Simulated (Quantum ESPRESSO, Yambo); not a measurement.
SiC (F-43m), treated twice.

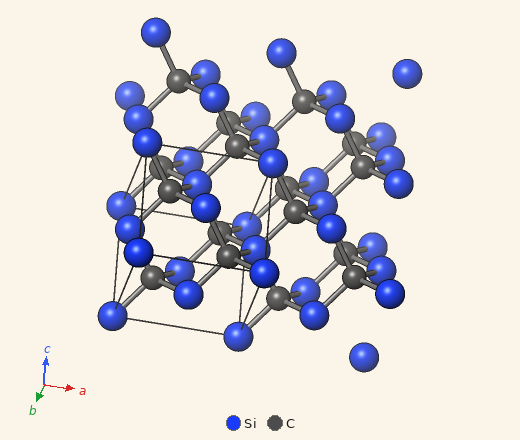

The structure (silicon blue, carbon dark grey). Bonds to atoms that aren't drawn are left out. 2×1×2 conventional cells are drawn. Some periodic images of atoms are drawn too.

Symmetry: F-43m, No. 216, cubic system. The conventional cell has a = 4.358 Å, b = 4.358 Å, c = 4.358 Å, α = 90.00°, β = 90.00°, γ = 90.00°. Si has 4 C at 1.89 Å nearest. Nearest to C lie 4 Si at 1.89 Å. Farther neighbours are not listed.

```xyz
2
Lattice="0.0000 2.1790 2.1790 2.1790 0.0000 2.1790 2.1790 2.1790 0.0000" Properties=species:S:1:pos:R:3 pbc="T T T"
Si    0.0000    0.0000    0.0000
C     1.0895    1.0895    1.0895
```

The cell and positions come from the Crystallography Open Database and are kept as given unless a step says otherwise.

The first (Yambo, G0W0 on PBE, norm-conserving files, 6×6×6 mesh, 58 bands, screening to 142.9 eV, Godby-Needs plasmon pole) moved the gap on the mesh from 1.36 eV to 2.01 eV.

Q: What gap does the second give (Yambo, one-shot Hartree-Fock on PBE, norm-conserving files, 6×6×6 mesh, 58 bands, static)?

8.01 eV, that is +6.00 eV from the first. Without screening, exchange opens the gap far too much.

Measured cost of this study's runs, whether or not they are used above (SiC, 2 atoms, cutoff 74 Ry), all on 8 MPI ranks of Intel Xeon 6975P-C (Granite Rapids), shared host:

| program | run | level | k-mesh | bands | wall time |
| --- | --- | --- | --- | --- | --- |
| Quantum ESPRESSO's pw.x | SCF | PBE | 8×8×8 | – | 2.1 s |
| Quantum ESPRESSO's pw.x | states at fixed density | PBE | 6×6×6 | 136 | 3 s |

Each time is that of one step. Some steps read the files of earlier runs, which need not all be listed here.

[Paths, hosts, dates, memory and timing lines, banners, echoed tables and standing remarks are left out of the program output.]

[Logs are printed without paths, hosts, clocks, repeated set-up lines and the standing remarks that a program may print on its own settings, such as how far it seeks lower states.]

[Runs of the session that timed out or met a known fault of the program may be left out.]

[Hosts, paths, dates, database ids (printed as entryN), source tags and the programs' standing remarks are cut or masked in the printed files.]

[This study's Quantum ESPRESSO runs used version 7.5.]
